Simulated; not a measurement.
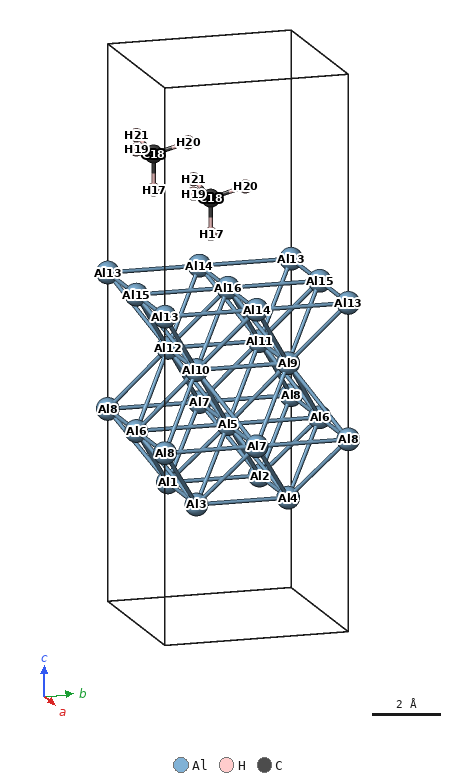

**Figure 1.** The starting structure (ball-and-stick view of the cell of the calculation, with the vacuum cut short, seen slightly off an axis; atoms are numbered from 1 in the order of the input). An atom can appear more than once, as a periodic image.

**Run report: Al16H4C, geometry relaxation (part 1 of 3)**

Al16H4C (slab, 21 atoms in the cell), computed with DFT PBE, scalar-relativistic, plane waves, PAW, no spin polarisation.

The structure derives from an entry of the Crystallography Open Database. The input holds or restrains some coordinates. Forces given for the steps count only the free coordinates. It belongs to a series of runs on one base structure; here: CH4 put at a bridge Al-Al site. Figures and captions count atoms from 1; the log counts them from 0 in places.

Output
```
Engine: dft, x86_64-unknown-linux-gnu
Pseudopotentials: kind: paw
Pseudopotential: Al, paw, valence charge 3, recommended cutoff 420 eV (normal), Al.paw
Pseudopotential: H, paw, valence charge 1, recommended cutoff 420 eV (normal), H.paw
Pseudopotential: C, paw, valence charge 4, recommended cutoff 420 eV (normal), C.paw
Functional definition: PBE
  parameter kappa = 0.804
  parameter beta = 0.06672455060314922
  exchange = pbe_x(kappa = kappa, mu = beta*pi^2/3)
  correlation = pbe_c(beta = beta)
Crystal: 21 atoms, lattice volume = 865.659 Å³
Basis set: ecut = 420 eV, 17037 PW (Γ), exchange–correlation on 80×80×360 points (8 copies of the dense FFT grid, shifted against one another)
Bands: 49, of which v1, the nominal top of the filled ones, is band 28 counted from 1 (27 counted from 0)
Symmetry: 1 space group operations
Space group: P1 (ITA 1), of the structure as read, at distance tolerance 9.5e-5 Å
k-points: 13 of 25 (time reversal used)
Non-local potential: Al, projectors of the file, l = 0: 2, l = 1: 2, l = 2: 1
Non-local potential: H, projectors of the file, l = 0: 2, l = 1: 1
Non-local potential: C, projectors of the file, l = 0: 2, l = 1: 2, l = 2: 1
PAW form: soft (Blöchl's): semilocal exchange-correlation on the pseudo side does not see the compensation charge
PAW one-centre angular grid: Al, 110 points (default); XC on 64 Gauss nodes
PAW one-centre angular grid: H, 110 points (default); XC on 64 Gauss nodes
PAW one-centre angular grid: C, 110 points (default); XC on 64 Gauss nodes
Initial density: superposition of atomic densities (neutral atoms: chi_scale 0, normalization atom), corrected by the library's trained network
Initial wavefunctions: pseudopotential atomic-orbital guess
Functional: x = pbe(κ = 0.804, μ = 0.2195149727645171), c = pbe(β = 0.06672455060314922)
SCF iter   1: F=—  HF=-8911.728906 eV  |F-HF|=—  |Δ(HF+E_count)|=         —  Δρ=1.45e-3  dr2=6.73e-2  ethr=1.77e-3  p=0.004 e·Å  D=7.74e-4 V/Å  ΔV_dip=-0.02 eV  dr2_dipole=8.18e-3  V_vac-E_F(+/−)=4.19/4.22 eV  ⟨swp⟩=14.0  Hψ=4768  notcnv=0  defer=9
efield: sawtooth ramp at fractional position 0.9910 (placed from the atoms, in the widest stretch of the axis that holds none; the zero of the levels goes with the place), width 0.0400; the density the first Hamiltonian is built on has a dipole p = 0.004 e·Å; the dipole correction subtracts the counter field D = 7.74e-4 V/Å, which shifts the + side's vacuum level by -0.02 eV against the − side's; the planar-averaged density in the ramp window peaks in size at 1.8e-5 e/Å³
preconditioner: auto → LDOS  [metal: Δε(μ)=0.016 eV  Ē_g=7.031 eV  σ=0.100 eV  W_gap=0.09  n_scr=86 (ndim 8)  ℏωp=9.4 eV  f_vac=0.524  D(μ)=10.83/eV (n_scr^D=48)  β→1.0]
SCF iter   2: F=—  HF=-8911.727721 eV  |F-HF|=—  |Δ(HF+E_count)|=   1.19e-3  Δρ=1.13e-3  dr2=1.67e-2  ethr=1.20e-4  p=0.044 e·Å  D=9.25e-3 V/Å  ΔV_dip=-0.25 eV  dr2_dipole=5.84e-4  V_vac-E_F(+/−)=4.10/4.35 eV  ⟨swp⟩=2.0  Hψ=1131  notcnv=0  defer=48
SCF iter   3: F=—  HF=-8911.726810 eV  |F-HF|=—  |Δ(HF+E_count)|=   9.10e-4  Δρ=7.12e-4  dr2=6.00e-3  ethr=2.99e-5  p=0.030 e·Å  D=6.35e-3 V/Å  ΔV_dip=-0.17 eV  dr2_dipole=1.34e-4  V_vac-E_F(+/−)=4.18/4.35 eV  ⟨swp⟩=2.0  Hψ=809  notcnv=0  defer=48
SCF iter   4: F=—  HF=-8911.725575 eV  |F-HF|=—  |Δ(HF+E_count)|=   1.23e-3  Δρ=2.36e-4  dr2=1.01e-3  ethr=1.07e-5  p=0.034 e·Å  D=7.08e-3 V/Å  ΔV_dip=-0.19 eV  dr2_dipole=6.63e-5  V_vac-E_F(+/−)=4.16/4.35 eV  ⟨swp⟩=2.0  Hψ=641  notcnv=0  defer=48
SCF iter   5: F=—  HF=-8911.725415 eV  |F-HF|=—  |Δ(HF+E_count)|=   1.60e-4  Δρ=6.36e-5  dr2=9.57e-5  ethr=1.81e-6  p=0.036 e·Å  D=7.46e-3 V/Å  ΔV_dip=-0.20 eV  dr2_dipole=1.12e-5  V_vac-E_F(+/−)=4.15/4.35 eV  ⟨swp⟩=2.0  Hψ=641  notcnv=0  defer=48
SCF iter   6: F=-8911.725409 eV  HF=-8911.725410 eV  |F-HF|=1.60e-6  |Δ(HF+E_count)|=   4.55e-6  Δρ=9.19e-6  dr2=2.20e-6  ethr=4.02e-8  p=0.036 e·Å  D=7.57e-3 V/Å  ΔV_dip=-0.20 eV  dr2_dipole=5.33e-7  V_vac-E_F(+/−)=4.15/4.35 eV  ⟨swp⟩=45.6  Hψ=8276  notcnv=0
SCF 1 converged in 6 iterations: F = -8911.725409 eV  dr2 = 2.20e-6
  greatest PAW one-centre occupation: 0.661 electrons in one spin orbital (limit 2), on the C atom at site 17 (counted from 0), in its partial waves of l = 0
relax step   1: F+E_penalty+E_count = -8911.72540878 eV  Δ(F+E_penalty+E_count) = +0.000e0 eV  max|allowed force component| = 2.331e-1 eV/Å  Δτ_max = 0.0000 Å  (6 SCF iters, dr2 threshold 2.25e-5 eV, accepted)
Initial density: handed on by an earlier stage of this run
Initial wavefunctions: those handed on with the density
iter 1 solved again at ethr=1.06e-3 eV; its pass at ethr=3.10e-3 eV (dr2=5.95e-1 eV) is discarded
SCF iter   1: F=—  HF=-8911.903059 eV  |F-HF|=—  |Δ(HF+E_count)|=         —  Δρ=1.09e-2  dr2=6.02e-1  ethr=1.06e-3  p=0.036 e·Å  D=7.57e-3 V/Å  ΔV_dip=-0.20 eV  dr2_dipole=5.70e-5  V_vac-E_F(+/−)=4.14/4.35 eV  ⟨swp⟩=1.0  Hψ=2538  notcnv=0  defer=110
efield: sawtooth ramp at fractional position 0.9910 (handed on by an earlier solve), width 0.0400; the density the first Hamiltonian is built on has a dipole p = 0.036 e·Å; the dipole correction subtracts the counter field D = 7.57e-3 V/Å, which shifts the + side's vacuum level by -0.20 eV against the − side's; the planar-averaged density in the ramp window peaks in size at 8.9e-7 e/Å³
preconditioner: auto → LDOS  [metal: Δε(μ)=0.006 eV  Ē_g=7.022 eV  σ=0.100 eV  W_gap=0.03  n_scr=86 (ndim 8)  ℏωp=9.4 eV  f_vac=0.521  D(μ)=9.94/eV (n_scr^D=40)  β→1.0]
SCF iter   2: F=—  HF=-8911.857486 eV  |F-HF|=—  |Δ(HF+E_count)|=   4.56e-2  Δρ=3.81e-3  dr2=2.16e-1  ethr=1.06e-3  p=-0.100 e·Å  D=-2.09e-2 V/Å  ΔV_dip=0.55 eV  dr2_dipole=9.66e-3  V_vac-E_F(+/−)=4.90/4.35 eV  ⟨swp⟩=3.0  Hψ=990  notcnv=0  defer=110
SCF iter   3: F=—  HF=-8911.763257 eV  |F-HF|=—  |Δ(HF+E_count)|=   9.42e-2  Δρ=7.81e-4  dr2=5.23e-3  ethr=3.85e-4  p=0.024 e·Å  D=5.10e-3 V/Å  ΔV_dip=-0.14 eV  dr2_dipole=8.32e-5  V_vac-E_F(+/−)=4.21/4.35 eV  ⟨swp⟩=2.5  Hψ=941  notcnv=0  defer=118
SCF iter   4: F=—  HF=-8911.762244 eV  |F-HF|=—  |Δ(HF+E_count)|=   1.01e-3  Δρ=2.09e-4  dr2=7.01e-4  ethr=9.34e-6  p=0.020 e·Å  D=4.29e-3 V/Å  ΔV_dip=-0.11 eV  dr2_dipole=5.77e-5  V_vac-E_F(+/−)=4.23/4.35 eV  ⟨swp⟩=2.0  Hψ=769  notcnv=0  defer=118
SCF iter   5: F=—  HF=-8911.762724 eV  |F-HF|=—  |Δ(HF+E_count)|=   4.80e-4  Δρ=6.43e-5  dr2=1.69e-4  ethr=1.25e-6  p=0.019 e·Å  D=4.05e-3 V/Å  ΔV_dip=-0.11 eV  dr2_dipole=3.47e-5  V_vac-E_F(+/−)=4.24/4.35 eV  ⟨swp⟩=2.0  Hψ=734  notcnv=0  defer=118
SCF iter   6: F=—  HF=-8911.762718 eV  |F-HF|=—  |Δ(HF+E_count)|=   5.75e-6  Δρ=1.67e-5  dr2=2.39e-5  ethr=3.02e-7  p=0.020 e·Å  D=4.10e-3 V/Å  ΔV_dip=-0.11 eV  dr2_dipole=4.31e-6  V_vac-E_F(+/−)=4.24/4.35 eV  ⟨swp⟩=2.0  Hψ=725  notcnv=0  defer=118
SCF iter   7: F=-8911.762716 eV  HF=-8911.762718 eV  |F-HF|=1.45e-6  |Δ(HF+E_count)|=   1.90e-7  Δρ=5.31e-6  dr2=1.49e-6  ethr=6.07e-9  p=0.019 e·Å  D=4.02e-3 V/Å  ΔV_dip=-0.11 eV  dr2_dipole=2.75e-7  V_vac-E_F(+/−)=4.24/4.35 eV  ⟨swp⟩=36.5  Hψ=6949  notcnv=0
SCF 2 converged in 7 iterations: F = -8911.762716 eV  dr2 = 1.49e-6
[... from here on the iterations of each SCF are left out, up to the last one ...]
relax step   2: F+E_penalty+E_count = -8911.76271640 eV  Δ(F+E_penalty+E_count) = -3.731e-2 eV  max|allowed force component| = 6.226e-2 eV/Å  Δτ_max = 0.1921 Å  (7 SCF iters, dr2 threshold 3.40e-6 eV, accepted)
efield: sawtooth ramp at fractional position 0.9910 (handed on by an earlier solve), width 0.0400; the density the first Hamiltonian is built on has a dipole p = 0.019 e·Å; the dipole correction subtracts the counter field D = 4.02e-3 V/Å, which shifts the + side's vacuum level by -0.11 eV against the − side's; the planar-averaged density in the ramp window peaks in size at 6.4e-7 e/Å³
preconditioner: auto → LDOS  [metal: Δε(μ)=0.012 eV  Ē_g=6.997 eV  σ=0.100 eV  W_gap=0.07  n_scr=86 (ndim 8)  ℏωp=9.4 eV  f_vac=0.518  D(μ)=10.67/eV (n_scr^D=48)  β→1.0]
SCF 3 converged in 10 iterations: F = -8911.784970 eV  dr2 = 6.03e-10
relax step   3: F+E_penalty+E_count = -8911.78496957 eV  Δ(F+E_penalty+E_count) = -2.225e-2 eV  max|allowed force component| = 3.947e-2 eV/Å  Δτ_max = 0.1950 Å  (10 SCF iters, accepted)
efield: sawtooth ramp at fractional position 0.9910 (handed on by an earlier solve), width 0.0400; the density the first Hamiltonian is built on has a dipole p = 0.013 e·Å; the dipole correction subtracts the counter field D = 2.69e-3 V/Å, which shifts the + side's vacuum level by -0.07 eV against the − side's; the planar-averaged density in the ramp window peaks in size at 5.0e-7 e/Å³
preconditioner: auto → LDOS  [insulator: Δε(μ)=0.149 eV  Ē_g=6.983 eV  σ=0.100 eV  W_gap=0.51  n_scr=86 (ndim 8)  ℏωp=9.4 eV  f_vac=0.517  D(μ)=10.99/eV (n_scr^D=48)  ε∞_Penn≈2.8  β→1.0]
SCF 4 converged in 10 iterations: F = -8911.796225 eV  dr2 = 9.53e-10
relax step   4: F+E_penalty+E_count = -8911.79622545 eV  Δ(F+E_penalty+E_count) = -1.126e-2 eV  max|allowed force component| = 3.567e-2 eV/Å  Δτ_max = 0.1950 Å  (10 SCF iters, accepted)
efield: sawtooth ramp at fractional position 0.9910 (handed on by an earlier solve), width 0.0400; the density the first Hamiltonian is built on has a dipole p = 0.009 e·Å; the dipole correction subtracts the counter field D = 1.87e-3 V/Å, which shifts the + side's vacuum level by -0.05 eV against the − side's; the planar-averaged density in the ramp window peaks in size at 9.7e-7 e/Å³
preconditioner: auto → LDOS  [insulator: Δε(μ)=0.149 eV  Ē_g=6.977 eV  σ=0.100 eV  W_gap=0.52  n_scr=86 (ndim 8)  ℏωp=9.4 eV  f_vac=0.515  D(μ)=11.06/eV (n_scr^D=48)  ε∞_Penn≈2.8  β→1.0]
SCF 5 converged in 9 iterations: F = -8911.801152 eV  dr2 = 4.09e-10
relax step   5: F+E_penalty+E_count = -8911.80115211 eV  Δ(F+E_penalty+E_count) = -4.927e-3 eV  max|allowed force component| = 2.973e-2 eV/Å  Δτ_max = 0.1932 Å  (9 SCF iters, accepted)
efield: sawtooth ramp at fractional position 0.9910 (handed on by an earlier solve), width 0.0400; the density the first Hamiltonian is built on has a dipole p = 0.006 e·Å; the dipole correction subtracts the counter field D = 1.24e-3 V/Å, which shifts the + side's vacuum level by -0.03 eV against the − side's; the planar-averaged density in the ramp window peaks in size at 7.0e-7 e/Å³
preconditioner: auto → LDOS  [insulator: Δε(μ)=0.150 eV  Ē_g=6.967 eV  σ=0.100 eV  W_gap=0.51  n_scr=86 (ndim 8)  ℏωp=9.4 eV  f_vac=0.514  D(μ)=11.02/eV (n_scr^D=48)  ε∞_Penn≈2.8  β→1.0]
SCF 6 converged in 7 iterations: F = -8911.802546 eV  dr2 = 9.29e-8
relax step   6: F+E_penalty+E_count = -8911.80254569 eV  Δ(F+E_penalty+E_count) = -1.394e-3 eV  max|allowed force component| = 1.490e-2 eV/Å  Δτ_max = 0.1254 Å  (7 SCF iters, accepted)
efield: sawtooth ramp at fractional position 0.9910 (handed on by an earlier solve), width 0.0400; the density the first Hamiltonian is built on has a dipole p = 0.004 e·Å; the dipole correction subtracts the counter field D = 8.79e-4 V/Å, which shifts the + side's vacuum level by -0.02 eV against the − side's; the planar-averaged density in the ramp window peaks in size at 9.3e-7 e/Å³
preconditioner: auto → LDOS  [insulator: Δε(μ)=0.151 eV  Ē_g=6.964 eV  σ=0.100 eV  W_gap=0.51  n_scr=86 (ndim 8)  ℏωp=9.4 eV  f_vac=0.514  D(μ)=10.98/eV (n_scr^D=48)  ε∞_Penn≈2.8  β→1.0]
SCF 7 converged in 7 iterations: F = -8911.802911 eV  dr2 = 4.79e-8
relax step   7: F+E_penalty+E_count = -8911.80291139 eV  Δ(F+E_penalty+E_count) = -3.657e-4 eV  max|allowed force component| = 1.388e-2 eV/Å  Δτ_max = 0.0811 Å  (7 SCF iters, accepted)
SCF iter   1: F=—  HF=-8911.807033 eV  |F-HF|=—  |Δ(HF+E_count)|=         —  Δρ=2.12e-3  dr2=2.07e-2  ethr=3.69e-4  p=0.003 e·Å  D=6.46e-4 V/Å  ΔV_dip=-0.02 eV  dr2_dipole=5.41e-5  V_vac-E_F(+/−)=4.32/4.34 eV  ⟨swp⟩=2.0  Hψ=1175  notcnv=0  defer=68
efield: sawtooth ramp at fractional position 0.9910 (handed on by an earlier solve), width 0.0400; the density the first Hamiltonian is built on has a dipole p = 0.003 e·Å; the dipole correction subtracts the counter field D = 6.46e-4 V/Å, which shifts the + side's vacuum level by -0.02 eV against the − side's; the planar-averaged density in the ramp window peaks in size at 1.6e-6 e/Å³
preconditioner: auto → LDOS  [insulator: Δε(μ)=0.151 eV  Ē_g=6.961 eV  σ=0.100 eV  W_gap=0.51  n_scr=86 (ndim 8)  ℏωp=9.4 eV  f_vac=0.514  D(μ)=10.98/eV (n_scr^D=48)  ε∞_Penn≈2.8  β→1.0]
SCF iter   2: F=—  HF=-8911.805731 eV  |F-HF|=—  |Δ(HF+E_count)|=   1.30e-3  Δρ=7.09e-4  dr2=7.99e-3  ethr=3.69e-5  p=-0.025 e·Å  D=-5.14e-3 V/Å  ΔV_dip=0.14 eV  dr2_dipole=2.32e-4  V_vac-E_F(+/−)=4.47/4.34 eV  ⟨swp⟩=3.0  Hψ=941  notcnv=0  defer=64
SCF iter   3: F=—  HF=-8911.802265 eV  |F-HF|=—  |Δ(HF+E_count)|=   3.47e-3  Δρ=1.54e-4  dr2=1.58e-4  ethr=1.43e-5  p=0.004 e·Å  D=8.66e-4 V/Å  ΔV_dip=-0.02 eV  dr2_dipole=5.04e-6  V_vac-E_F(+/−)=4.32/4.34 eV  ⟨swp⟩=3.0  Hψ=658  notcnv=0  defer=64
SCF iter   4: F=—  HF=-8911.802204 eV  |F-HF|=—  |Δ(HF+E_count)|=   6.18e-5  Δρ=1.28e-5  dr2=1.01e-6  ethr=2.82e-7  p=0.003 e·Å  D=5.74e-4 V/Å  ΔV_dip=-0.02 eV  dr2_dipole=1.91e-7  V_vac-E_F(+/−)=4.32/4.34 eV  ⟨swp⟩=2.8  Hψ=839  notcnv=0  defer=64
SCF iter   5: F=—  HF=-8911.802972 eV  |F-HF|=—  |Δ(HF+E_count)|=   7.68e-4  Δρ=4.76e-6  dr2=2.37e-7  ethr=1.79e-10  p=0.003 e·Å  D=5.55e-4 V/Å  ΔV_dip=-0.01 eV  dr2_dipole=3.88e-9  V_vac-E_F(+/−)=4.32/4.34 eV  ⟨swp⟩=22.8  Hψ=6083  notcnv=0
SCF iter   6: F=-8911.802972 eV  HF=-8911.802972 eV  |F-HF|=1.39e-8  |Δ(HF+E_count)|=   1.44e-8  Δρ=1.81e-6  dr2=3.56e-8  ethr=1.79e-10  p=0.003 e·Å  D=5.50e-4 V/Å  ΔV_dip=-0.01 eV  dr2_dipole=1.96e-9  V_vac-E_F(+/−)=4.32/4.34 eV  ⟨swp⟩=11.7  Hψ=4070  notcnv=0
SCF 8 converged in 6 iterations: F = -8911.802972 eV  dr2 = 3.56e-8
relax step   8: F+E_penalty+E_count = -8911.80297189 eV  Δ(F+E_penalty+E_count) = -6.050e-5 eV  max|allowed force component| = 6.034e-3 eV/Å  Δτ_max = 0.0394 Å  (6 SCF iters, accepted)
```

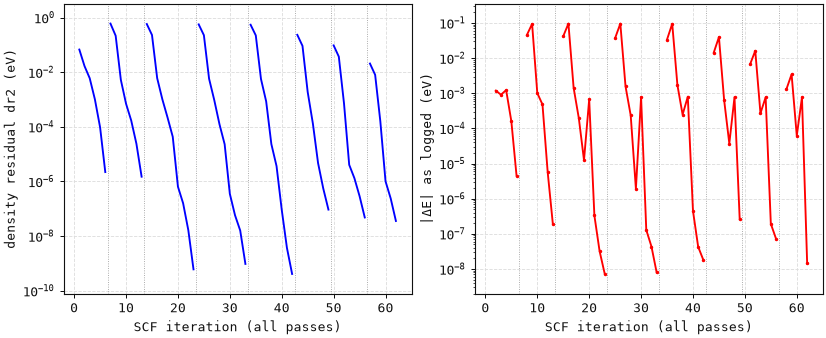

**Figure 2.** Convergence of the self-consistent field: density residual dr2 and size of the energy change against the SCF iteration. The dotted lines part the SCF passes of the relaxation: geometry steps, rejected trials and re-solves on a re-selected basis. The 8 passes take 6 to 10 iterations each, 62 in all.

Cost: the PBE relaxation behind this (21 atoms in its input) needed 2.3 min of wall time on 4 threads of Intel Xeon Platinum 8259CL (Skylake/Cascade Lake), with a peak memory of 1.6 GiB. Command: `dft run input.yaml --threads 4 --pin off --max-ram 10240MiB --backend cpu --events-out ev --progress --plain --runs-dir out`. The host was shared, and the program was a development build.
